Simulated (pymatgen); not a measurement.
# SrB₆: X-ray and neutron lines compared

SrB₆ in the cubic space group Pm3̄m, with a = 4.190 Å. The two patterns below are simulations from the same structure, for X-rays of 0.7749 Å and neutrons of 2.52 Å (without magnetic scattering). The axis d doesn’t depend on the wavelength, so lines of the same planes stand at the same place.

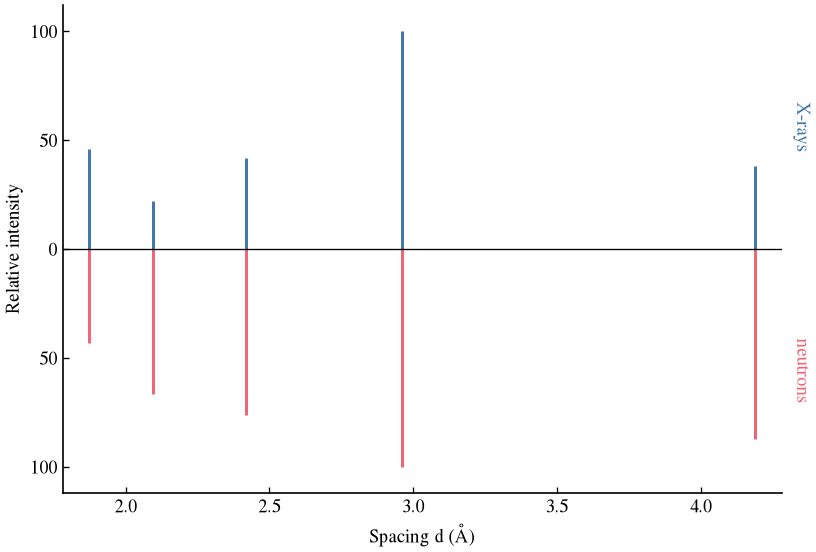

(110), at d = 2.963 Å, is the strongest line with both in the range shown. (100) goes from 38 % with X-rays to 87 % with neutrons. X-rays scatter from electrons, so Sr with 38 of them outweighs B with 5, and the atoms' scattering falls off towards small d. Neutrons scatter from nuclei, without such a fall-off, and with scattering lengths that have nothing to do with the number of electrons: 7.0 fm for Sr and 5.3 fm for B. The X-ray pattern was computed with B factors of 1.1 to 1.6 Å², the neutron pattern with B factors of 1.1 to 1.5 Å². Both patterns are scaled to their strongest line in the range shown; lines under about 0.5 % are missing.

Run times and hardware (pymatgen, SrB6), all on 1 thread of Arm Neoverse V2, shared host:

| run | wall time |
| --- | --- |
| X-ray powder pattern | 1.3 s |
| neutron powder pattern | 1.3 s |
